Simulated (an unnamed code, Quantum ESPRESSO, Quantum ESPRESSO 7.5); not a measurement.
# Os(0001), 4 layers: capacitance across a vacuum gap

Aim: potential against charge for Os(0001), 4 layers facing a metal electrode, and the capacitance that follows.

Program: Quantum ESPRESSO 7.5. Level of theory: plane-wave DFT, PBEsol, GBRV ultrasoft pseudopotentials (geometry by the unnamed code with PAW datasets; geometry under PBE). Results are calculated unless marked as measured.

**Measured values to reproduce.**

“Anisotropic work function of elemental crystals” (2019, arxiv:1902.07811) quotes from earlier work for Os (polycrystalline sample, no single face): work function, loosely compared (polycrystalline sample, no single face) 4.84 eV.

## (1) The structure

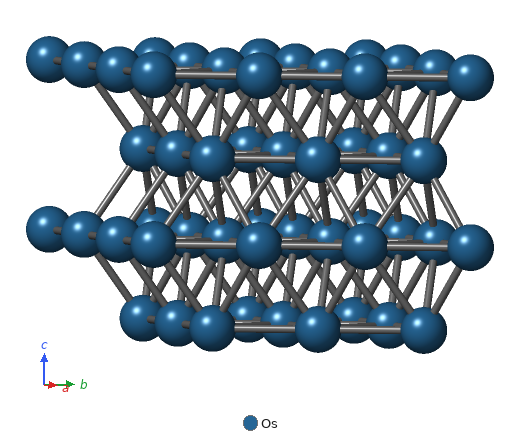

The starting structure, seen from the side, with the c axis up (osmium blue). 3×3×1 cells are drawn. Some periodic images of atoms are drawn too.

The cell holds 4 atoms: 4 Os. Its edges and angles: a = 2.740 Å, b = 2.740 Å, c = 21.490 Å, α = 90.0°, β = 90.0°, γ = 60.0°. It derives from Os. Vacuum lies along c.

## (2) Geometry from the unnamed code

A relaxation in the unnamed code fixes the structure of this slab for the runs on it.

input.yaml

```yaml
crystal:
  lattice:
    - [2.74, 0.0, 0.0]
    - [1.37, 2.3729096064, 0.0]
    - [0.0, 0.0, 21.48969]
  atoms:
    - { symbol: Os, position: [0.6666666667, 0.6666666667, 0.3490045692] }
    - { symbol: Os, position: [0.0, 0.0, 0.4496681897] }
    - { symbol: Os, position: [0.6666666667, 0.6666666667, 0.5503318103] }
    - { symbol: Os, position: [0.0, 0.0, 0.6509954308] }
kpoints:
  mp_grid: { grid: [12, 12, 1] }
hamiltonian:
  xc: pbe
scf:
  occupations: { method: fermi_dirac, width: 0.1 }
  convergence: { dr2_threshold: 1.0e-08 }
efield:
  axis: 3
  dipole_correction: true
  ramp_position: 0.97
  ramp_width: 0.04
relax:
  f_tol: 0.01
  constraints: [{ sites: [0, 1] }]
output:
  write_potential: true
  write_density: true
  volumetric_format: npy
```

Command:

```
$ dft run input.yaml --threads 4 --pin off --max-ram 8192MiB --backend cpu --events-out ev --progress --plain --runs-dir out
```

Numbers of over 12 decimals in the logs are rounded to 6 here.

What it wrote:

```text
Engine: dft, aarch64-unknown-linux-gnu
Pseudopotentials: kind: paw
Pseudopotential: Os, paw, valence charge 16, recommended cutoff 420 eV (normal), Os.paw
Functional definition: PBE
  parameter kappa = 0.804
  parameter beta = 0.066725
  exchange = pbe_x(kappa = kappa, mu = beta*pi^2/3)
  correlation = pbe_c(beta = beta)
Crystal: 4 atoms, lattice volume = 139.721 Å³
Basis set: ecut = 420 eV, 2729 PW (Γ), exchange–correlation on 40×40×288 points (8 copies of the dense FFT grid, shifted against one another)
Bands: 39, of which v1, the nominal top of the filled ones, is band 32 counted from 1 (31 counted from 0)
Symmetry: 6 space group operations
k-points: 19 of 144 (time reversal used)
Non-local potential: Os, projectors of the file, l = 0: 3, l = 1: 2, l = 2: 2, l = 3: 1
PAW form: soft (Blöchl's): semilocal exchange-correlation on the pseudo side does not see the compensation charge
PAW one-centre angular grid: Os, 590 points (default); XC on 64 Gauss nodes
Initial density: superposition of atomic densities (neutral atoms: chi_scale 0, normalization atom), corrected by the library's trained network
Initial wavefunctions: pseudopotential atomic-orbital guess
Functional: x = pbe(κ = 0.804, μ = 0.219515), c = pbe(β = 0.066725)
SCF iter   1: F=—  HF=-45535.778171 eV  |F-HF|=—  |Δ(HF+E_count)|=         —  Δρ=6.46e-3  dr2=1.81e-1  ethr=1.77e-3  p=-0.002 e·Å  D=-2.30e-3 V/Å  ΔV_dip=0.05 eV  dr2_dipole=3.48e-3  V_vac-E_F(+/−)=5.36/5.30 eV  ⟨swp⟩=8.0  Hψ=3566  notcnv=0
efield: sawtooth ramp at fractional position 0.9700 (set: `efield.ramp_position`, or a place that a band, a saddle search or an elastic batch's reference lends), width 0.0400; the density the first Hamiltonian is built on has a dipole p = -0.002 e·Å; the dipole correction subtracts the counter field D = -2.30e-3 V/Å, which shifts the + side's vacuum level by +0.05 eV against the − side's; the planar-averaged density in the ramp window peaks in size at 2.1e-4 e/Å³
preconditioner: auto → LDOS  [metal: Δε(μ)=0.108 eV  Ē_g=5.630 eV  σ=0.100 eV  W_gap=0.26  n_scr=16 (ndim 8)  ℏωp=17.8 eV  f_vac=0.523  D(μ)=3.40/eV (n_scr^D=14)  β→1.0]
SCF iter   2: F=—  HF=-45535.787965 eV  |F-HF|=—  |Δ(HF+E_count)|=   9.79e-3  Δρ=2.45e-3  dr2=3.40e-2  ethr=2.82e-4  p=-0.000 e·Å  D=-1.08e-4 V/Å  ΔV_dip=0.00 eV  dr2_dipole=2.74e-6  V_vac-E_F(+/−)=5.34/5.34 eV  ⟨swp⟩=2.1  Hψ=1297  notcnv=0
SCF iter   3: F=—  HF=-45535.783851 eV  |F-HF|=—  |Δ(HF+E_count)|=   4.11e-3  Δρ=1.28e-3  dr2=8.78e-3  ethr=5.32e-5  p=-0.000 e·Å  D=-1.61e-4 V/Å  ΔV_dip=0.00 eV  dr2_dipole=1.23e-5  V_vac-E_F(+/−)=5.40/5.39 eV  ⟨swp⟩=2.6  Hψ=1299  notcnv=0
SCF iter   4: F=—  HF=-45535.782114 eV  |F-HF|=—  |Δ(HF+E_count)|=   1.74e-3  Δρ=2.82e-4  dr2=2.39e-4  ethr=1.37e-5  p=-0.000 e·Å  D=-7.14e-5 V/Å  ΔV_dip=0.00 eV  dr2_dipole=2.22e-6  V_vac-E_F(+/−)=5.38/5.38 eV  ⟨swp⟩=2.3  Hψ=1153  notcnv=0
SCF iter   5: F=—  HF=-45535.782096 eV  |F-HF|=—  |Δ(HF+E_count)|=   1.82e-5  Δρ=7.19e-5  dr2=4.83e-6  ethr=3.73e-7  p=-0.000 e·Å  D=-3.25e-5 V/Å  ΔV_dip=0.00 eV  dr2_dipole=1.71e-7  V_vac-E_F(+/−)=5.38/5.38 eV  ⟨swp⟩=2.9  Hψ=1498  notcnv=0
SCF iter   6: F=—  HF=-45535.782119 eV  |F-HF|=—  |Δ(HF+E_count)|=   2.39e-5  Δρ=1.50e-5  dr2=6.53e-7  ethr=7.55e-9  p=-0.000 e·Å  D=-4.20e-6 V/Å  ΔV_dip=0.00 eV  dr2_dipole=2.46e-10  V_vac-E_F(+/−)=5.38/5.38 eV  ⟨swp⟩=2.7  Hψ=1223  notcnv=0
SCF iter   7: F=—  HF=-45535.782120 eV  |F-HF|=—  |Δ(HF+E_count)|=   5.85e-7  Δρ=3.35e-6  dr2=2.73e-8  ethr=1.02e-9  p=-0.000 e·Å  D=-4.03e-6 V/Å  ΔV_dip=0.00 eV  dr2_dipole=1.89e-10  V_vac-E_F(+/−)=5.38/5.38 eV  ⟨swp⟩=3.4  Hψ=1392  notcnv=0
SCF iter   8: F=—  HF=-45535.782120 eV  |F-HF|=—  |Δ(HF+E_count)|=   4.34e-8  Δρ=1.54e-6  dr2=1.05e-8  ethr=1.56e-11  p=0.000 e·Å  D=1.04e-6 V/Å  ΔV_dip=-0.00 eV  dr2_dipole=4.73e-12  V_vac-E_F(+/−)=5.38/5.38 eV  ⟨swp⟩=11.2  Hψ=5640  notcnv=0
SCF iter   9: F=-45535.782120 eV  HF=-45535.782120 eV  |F-HF|=4.87e-10  |Δ(HF+E_count)|=   4.74e-9  Δρ=3.29e-7  dr2=1.91e-10  ethr=1.56e-11  p=-0.000 e·Å  D=-4.68e-7 V/Å  ΔV_dip=0.00 eV  dr2_dipole=3.22e-12  V_vac-E_F(+/−)=5.38/5.38 eV  ⟨swp⟩=10.0  Hψ=5054  notcnv=0
SCF 1 converged in 9 iterations: F = -45535.782120 eV  dr2 = 1.91e-10
  greatest PAW one-centre occupation: 1.000 electrons in one spin orbital (limit 2), on the Os atom at site 2 (counted from 0), in its partial waves of l = 0
relax step   1: F+E_penalty+E_count = -45535.78212003 eV  Δ(F+E_penalty+E_count) = +0.000e0 eV  max|allowed force component| = 5.722e-1 eV/Å  Δτ_max = 0.0000 Å  (9 SCF iters, accepted)
Initial density: handed on by an earlier stage of this run
Initial wavefunctions: those handed on with the density
iter 1 solved again at ethr=3.50e-4 eV; its pass at ethr=3.10e-3 eV (dr2=2.24e-1 eV) is discarded
SCF iter   1: F=—  HF=-45535.782091 eV  |F-HF|=—  |Δ(HF+E_count)|=         —  Δρ=5.12e-3  dr2=2.04e-1  ethr=3.50e-4  p=-0.000 e·Å  D=-3.79e-6 V/Å  ΔV_dip=0.00 eV  dr2_dipole=8.12e-2  V_vac-E_F(+/−)=5.35/5.35 eV  ⟨swp⟩=2.0  Hψ=2731  notcnv=0
efield: sawtooth ramp at fractional position 0.9700 (set: `efield.ramp_position`, or a place that a band, a saddle search or an elastic batch's reference lends), width 0.0400; the density the first Hamiltonian is built on has a dipole p = -0.000 e·Å; the dipole correction subtracts the counter field D = -3.79e-6 V/Å, which shifts the + side's vacuum level by +0.00 eV against the − side's; the planar-averaged density in the ramp window peaks in size at 9.0e-6 e/Å³
preconditioner: auto → LDOS  [metal: Δε(μ)=0.024 eV  Ē_g=5.718 eV  σ=0.100 eV  W_gap=0.06  n_scr=16 (ndim 8)  ℏωp=17.8 eV  f_vac=0.528  D(μ)=3.58/eV (n_scr^D=14)  β→1.0]
SCF iter   2: F=—  HF=-45535.784750 eV  |F-HF|=—  |Δ(HF+E_count)|=   2.66e-3  Δρ=3.67e-3  dr2=7.47e-2  ethr=3.19e-4  p=0.004 e·Å  D=5.70e-3 V/Å  ΔV_dip=-0.12 eV  dr2_dipole=4.30e-4  V_vac-E_F(+/−)=5.23/5.35 eV  ⟨swp⟩=2.4  Hψ=1251  notcnv=0
SCF iter   3: F=—  HF=-45535.770489 eV  |F-HF|=—  |Δ(HF+E_count)|=   1.43e-2  Δρ=4.80e-4  dr2=1.39e-3  ethr=1.17e-4  p=0.003 e·Å  D=3.55e-3 V/Å  ΔV_dip=-0.08 eV  dr2_dipole=4.19e-4  V_vac-E_F(+/−)=5.28/5.35 eV  ⟨swp⟩=2.7  Hψ=1275  notcnv=0
SCF iter   4: F=—  HF=-45535.770371 eV  |F-HF|=—  |Δ(HF+E_count)|=   1.18e-4  Δρ=2.31e-4  dr2=2.08e-4  ethr=2.17e-6  p=0.002 e·Å  D=3.11e-3 V/Å  ΔV_dip=-0.07 eV  dr2_dipole=1.96e-5  V_vac-E_F(+/−)=5.28/5.35 eV  ⟨swp⟩=2.6  Hψ=1297  notcnv=0
[...]
preconditioner: auto → LDOS  [metal: Δε(μ)=0.073 eV  Ē_g=5.648 eV  σ=0.100 eV  W_gap=0.18  n_scr=16 (ndim 8)  ℏωp=17.8 eV  f_vac=0.524  D(μ)=3.49/eV (n_scr^D=14)  β→1.0]
SCF iter   2: F=—  HF=-45535.799733 eV  |F-HF|=—  |Δ(HF+E_count)|=   5.85e-4  Δρ=2.16e-3  dr2=3.15e-2  ethr=1.28e-4  p=-0.000 e·Å  D=-3.16e-4 V/Å  ΔV_dip=0.01 eV  dr2_dipole=1.37e-3  V_vac-E_F(+/−)=5.37/5.36 eV  ⟨swp⟩=2.0  Hψ=1220  notcnv=0
SCF iter   3: F=—  HF=-45535.795123 eV  |F-HF|=—  |Δ(HF+E_count)|=   4.61e-3  Δρ=3.57e-4  dr2=1.51e-3  ethr=4.92e-5  p=0.001 e·Å  D=8.53e-4 V/Å  ΔV_dip=-0.02 eV  dr2_dipole=6.83e-4  V_vac-E_F(+/−)=5.34/5.36 eV  ⟨swp⟩=2.5  Hψ=1144  notcnv=0
SCF iter   4: F=—  HF=-45535.795042 eV  |F-HF|=—  |Δ(HF+E_count)|=   8.17e-5  Δρ=1.84e-4  dr2=1.37e-4  ethr=2.36e-6  p=0.001 e·Å  D=7.49e-4 V/Å  ΔV_dip=-0.02 eV  dr2_dipole=2.44e-6  V_vac-E_F(+/−)=5.34/5.36 eV  ⟨swp⟩=3.0  Hψ=1334  notcnv=0
SCF iter   5: F=—  HF=-45535.795025 eV  |F-HF|=—  |Δ(HF+E_count)|=   1.69e-5  Δρ=6.76e-5  dr2=1.10e-5  ethr=2.13e-7  p=0.001 e·Å  D=8.50e-4 V/Å  ΔV_dip=-0.02 eV  dr2_dipole=3.21e-7  V_vac-E_F(+/−)=5.34/5.36 eV  ⟨swp⟩=2.4  Hψ=1172  notcnv=0
SCF iter   6: F=—  HF=-45535.795038 eV  |F-HF|=—  |Δ(HF+E_count)|=   1.29e-5  Δρ=2.59e-5  dr2=1.35e-6  ethr=1.72e-8  p=0.001 e·Å  D=9.87e-4 V/Å  ΔV_dip=-0.02 eV  dr2_dipole=1.19e-8  V_vac-E_F(+/−)=5.34/5.36 eV  ⟨swp⟩=3.1  Hψ=1405  notcnv=0
SCF iter   7: F=—  HF=-45535.795049 eV  |F-HF|=—  |Δ(HF+E_count)|=   1.09e-5  Δρ=7.73e-6  dr2=2.25e-7  ethr=2.11e-9  p=0.001 e·Å  D=1.03e-3 V/Å  ΔV_dip=-0.02 eV  dr2_dipole=6.94e-8  V_vac-E_F(+/−)=5.34/5.36 eV  ⟨swp⟩=2.5  Hψ=1207  notcnv=0
SCF iter   8: F=-45535.795049 eV  HF=-45535.795049 eV  |F-HF|=1.25e-8  |Δ(HF+E_count)|=   1.31e-7  Δρ=1.60e-6  dr2=6.26e-9  ethr=1.56e-11  p=0.001 e·Å  D=1.05e-3 V/Å  ΔV_dip=-0.02 eV  dr2_dipole=6.90e-10  V_vac-E_F(+/−)=5.34/5.36 eV  ⟨swp⟩=9.7  Hψ=6091  notcnv=0
SCF 3 converged in 8 iterations: F = -45535.795049 eV  dr2 = 6.26e-9
relax step   3: F+E_penalty+E_count = -45535.79504867 eV  Δ(F+E_penalty+E_count) = -1.293e-2 eV  max|allowed force component| = 6.532e-2 eV/Å  Δτ_max = 0.0392 Å  (8 SCF iters, accepted)
SCF iter   1: F=—  HF=-45535.795197 eV  |F-HF|=—  |Δ(HF+E_count)|=         —  Δρ=2.08e-4  dr2=2.95e-4  ethr=6.07e-6  p=0.001 e·Å  D=1.05e-3 V/Å  ΔV_dip=-0.02 eV  dr2_dipole=1.12e-4  V_vac-E_F(+/−)=5.34/5.36 eV  ⟨swp⟩=2.1  Hψ=1337  notcnv=0
efield: sawtooth ramp at fractional position 0.9700 (set: `efield.ramp_position`, or a place that a band, a saddle search or an elastic batch's reference lends), width 0.0400; the density the first Hamiltonian is built on has a dipole p = 0.001 e·Å; the dipole correction subtracts the counter field D = 1.05e-3 V/Å, which shifts the + side's vacuum level by -0.02 eV against the − side's; the planar-averaged density in the ramp window peaks in size at 6.2e-6 e/Å³
preconditioner: auto → LDOS  [metal: Δε(μ)=0.079 eV  Ē_g=5.648 eV  σ=0.100 eV  W_gap=0.19  n_scr=16 (ndim 8)  ℏωp=17.8 eV  f_vac=0.524  D(μ)=3.48/eV (n_scr^D=14)  β→1.0]
SCF iter   2: F=—  HF=-45535.795208 eV  |F-HF|=—  |Δ(HF+E_count)|=   1.05e-5  Δρ=1.81e-4  dr2=1.89e-4  ethr=4.61e-7  p=0.001 e·Å  D=7.74e-4 V/Å  ΔV_dip=-0.02 eV  dr2_dipole=5.68e-7  V_vac-E_F(+/−)=5.35/5.36 eV  ⟨swp⟩=3.6  Hψ=1614  notcnv=0
SCF iter   3: F=—  HF=-45535.795174 eV  |F-HF|=—  |Δ(HF+E_count)|=   3.37e-5  Δρ=4.91e-5  dr2=1.22e-5  ethr=2.95e-7  p=0.001 e·Å  D=9.29e-4 V/Å  ΔV_dip=-0.02 eV  dr2_dipole=1.32e-6  V_vac-E_F(+/−)=5.34/5.36 eV  ⟨swp⟩=2.1  Hψ=1102  notcnv=0
SCF iter   4: F=—  HF=-45535.795184 eV  |F-HF|=—  |Δ(HF+E_count)|=   9.89e-6  Δρ=9.68e-6  dr2=3.01e-7  ethr=1.91e-8  p=0.001 e·Å  D=9.25e-4 V/Å  ΔV_dip=-0.02 eV  dr2_dipole=8.44e-10  V_vac-E_F(+/−)=5.34/5.36 eV  ⟨swp⟩=2.3  Hψ=1211  notcnv=0
SCF iter   5: F=—  HF=-45535.795180 eV  |F-HF|=—  |Δ(HF+E_count)|=   3.73e-6  Δρ=4.01e-6  dr2=2.31e-8  ethr=4.71e-10  p=0.001 e·Å  D=9.26e-4 V/Å  ΔV_dip=-0.02 eV  dr2_dipole=1.11e-9  V_vac-E_F(+/−)=5.34/5.36 eV  ⟨swp⟩=2.8  Hψ=1531  notcnv=0
SCF iter   6: F=-45535.795180 eV  HF=-45535.795180 eV  |F-HF|=4.07e-9  |Δ(HF+E_count)|=   5.55e-8  Δρ=1.23e-6  dr2=3.33e-9  ethr=1.56e-11  p=0.001 e·Å  D=9.37e-4 V/Å  ΔV_dip=-0.02 eV  dr2_dipole=3.28e-11  V_vac-E_F(+/−)=5.34/5.36 eV  ⟨swp⟩=10.8  Hψ=5381  notcnv=0
SCF 4 converged in 6 iterations: F = -45535.795180 eV  dr2 = 3.33e-9
relax step   4: F+E_penalty+E_count = -45535.79518012 eV  Δ(F+E_penalty+E_count) = -1.315e-4 eV  max|allowed force component| = 8.519e-3 eV/Å  Δτ_max = 0.0037 Å  (6 SCF iters, accepted)
NSCF: frozen V_eff on 19 k-points
the band table was solved once a step of the walk had ended and its energy, with any forces and stress, was formed, with the checks that follow a solve (3247 applications of the Hamiltonian). They found nothing against the state; the energy, forces and stress were not computed again (output.eigenvalues in the input reference)
WARN: The output density's exchange-correlation potential varies sharply where the density is thin. Do not read a vacuum level from v_tot or v_xc, or from such a field of the output density. On a cell that repeats whose density bears no net charge and no dipole along the vacuum's axis use v_es (v_loc + v_h of the components); under efield.dipole_correction with no amplitude use v_es + v_field, which holds any externa [...]
SCF converged after 6 iterations
Free energy (F): -45535.795180 eV
Harris-Foulkes:  -45535.795180 eV  (|F-HF|=4.07e-9)
Internal energy: -45535.678869 eV  (E = F + TS)
E sigma→0 (E₀):  -45535.737025 eV
Entropy (-TS):   -0.116311 eV (-29.078 meV/atom)
Fermi energy:    7.270001 eV
Dipole field:    D = 0.000946 V/Å  (p = 0.000730 e·Å, saw-weighted, corrected)
Work function:   Φ+ = 5.3412 eV   Φ− = 5.3616 eV
Levels:          The Fermi level and band energies are counted from a zero that moves with the ramp; work functions are not
--- Per-component energies (eV) ---
  E_band       = -1444.251113
  E_kinetic    = 2242.164932
  E_local      = -78316.082338  (includes V_loc(G=0)·N_el)
  E_nonlocal   = -7.906432
  E_hartree    = 38302.940463
  E_xc         = -1063.150706
  E_vxc        = -1131.164778  (∫ρ·V_xc dr)
  E_paw        = -36046.555100  (= ΣΔE_a)
  E_vpaw       = -837.133027  (= ΣTr[D̂ρ^β])
  E_aug_tail   = -0.000339  (compensation charges beyond the density's cutoff)
  E_efield     = 0.000000  (sawtooth field / dipole correction)
  E_vefield    = -0.012626  (∫n·V_field dr)
  E_ewald      = 29352.910650
  E_smearing   = -0.116311  (= −TS)
  E_closure    = -0.000000  (closes the sum)
  Σ components = -45535.795180   (vs F -45535.795180, Δ=0.00e0)
--- Forces (eV/Å), atoms counted from 1 ---
  atom   1  Os     0.00000000    -0.00000000     0.52246305
  atom   2  Os    -0.00000000     0.00000000    -0.52107199
  atom   3  Os    -0.00000000    -0.00000000     0.00712194
  atom   4  Os    -0.00000000     0.00000000    -0.00851926
  max |Σ_I F_I| component: 6.25e-6 eV/Å
--- Band table (eV; the first three rows and the last of 19) ---
  k-point 0: bands = [... 28 lower, 4.9032, 5.0417, 5.0417, 6.4392, 6.4392, 6.6486, 7.6327, 7.6780, ... 3 higher]
  k-point 1: bands = [... 28 lower, 5.0358, 5.0810, 5.2397, 6.1156, 6.3669, 6.5229, 6.8853, 7.6009, ... 3 higher]
  k-point 2: bands = [... 28 lower, 4.9989, 5.4525, 5.5033, 5.8255, 6.0595, 6.5013, 6.8707, 7.4790, ... 3 higher]
  k-point 18: bands = [... 28 lower, 4.8516, 5.8341, 6.6243, 8.1776, 8.2279, 8.3421, 8.8557, 8.8904, ... 3 higher]
--- Relaxed structure (4 steps of the walk, 3 accepted, 0 SCFs on fresh bases) ---
  F+E_penalty+E_count = -45535.79518012 eV   max|allowed force component| = 8.519e-3 eV/Å
  atoms:
    - { symbol: Os, position: [0.666667, 0.666667, 0.3490045692] }
    - { symbol: Os, position: [0.0, 0.0, 0.4496681897] }
    - { symbol: Os, position: [0.666667, 0.666667, 0.550814] }
    - { symbol: Os, position: [-4.790622182270039e-19, 0, 0.649345] }
```

Elapsed: 8.8 s, on 4 threads of Arm Neoverse V2, shared host; peak memory 0.43 GiB; 34 s of CPU time.

Relaxation path:

| step | energy less that of the first step (eV) | largest force component (eV/Å) |
| --- | --- | --- |
| 1 | 0.0000 | 0.5722 |
| 2 | 0.0118 | 0.8684 |
| 3 | -0.0129 | 0.0653 |
| 4 | -0.0131 | 0.0085 |

Relaxation step 2 was tried and not accepted.

Forces are held to the 6 operations that the run works with; a distortion that breaks them can't arise in this run.

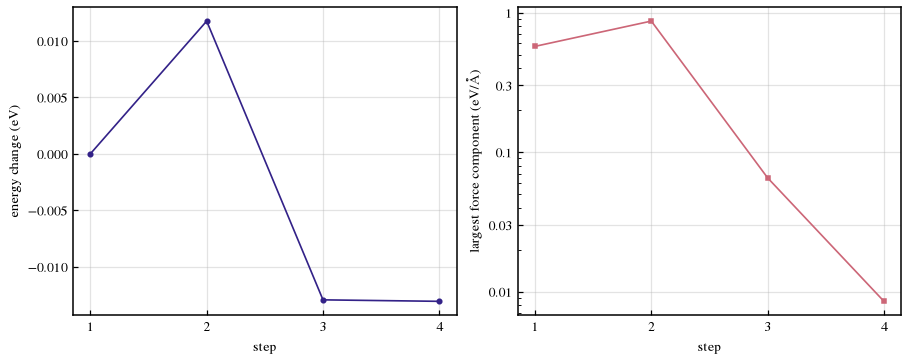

Energy and largest force along the relaxation.

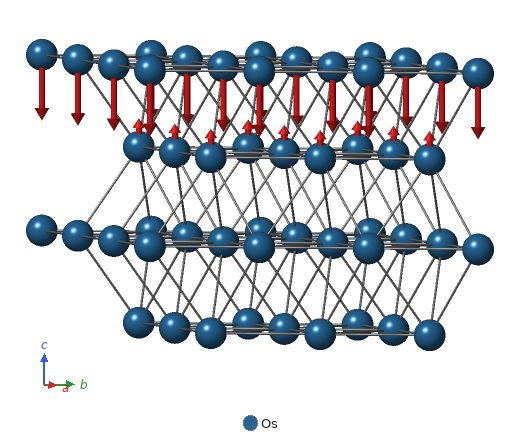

Displacements in the relaxation, exaggerated; the longest in the cell stands for 0.04 Å. 3×3×1 cells are drawn. Some periodic images of atoms are drawn too.

The atoms that moved most (Å):

```
atom     dx     dy      dz  length
 Os4  0.000  0.000  -0.035   0.035
 Os3  0.000  0.000   0.010   0.010
```

The relaxed structure:

```xyz
4
Lattice="2.7400 0.0000 0.0000 1.3700 2.3729 0.0000 0.0000 0.0000 21.4897" Properties=species:S:1:pos:R:3
Os    2.7400    1.5819    7.5000
Os    0.0000    0.0000    9.6632
Os    2.7400    1.5819   11.8368
Os    0.0000    0.0000   13.9542
```

The relaxation lowers the energy by 3 meV an atom. Held were the atoms numbered 1 and 2; the forces quoted are those on the free ones.

Read from the output:

| Property | Result |
| --- | --- |
| free energy | -45535.7952 eV |
| energy at zero smearing | -45535.7370 eV |
| smearing term TS | 0.1163 eV |
| Fermi energy | 7.270 eV |
| symmetry operations | 6 |
| work function of the upper face | 5.341 eV |
| work function of the lower face | 5.362 eV |
| dipole along the normal | 7.30e-4 e·Å |

[end of part 1 of 6]

[Logs are printed without paths, hosts, clocks, repeated set-up lines and the standing remarks that a program may print on its own settings, such as how far it seeks lower states.]

[Hosts, paths, dates, database ids (printed as entryN), source tags and the programs' standing remarks are cut or masked in the printed files.]

[Maps of the electrostatic potential energy from the unnamed code leave out the sawtooth potential of an applied field or a dipole correction, so their vacuum need not be flat; planar profiles and work functions include it.]
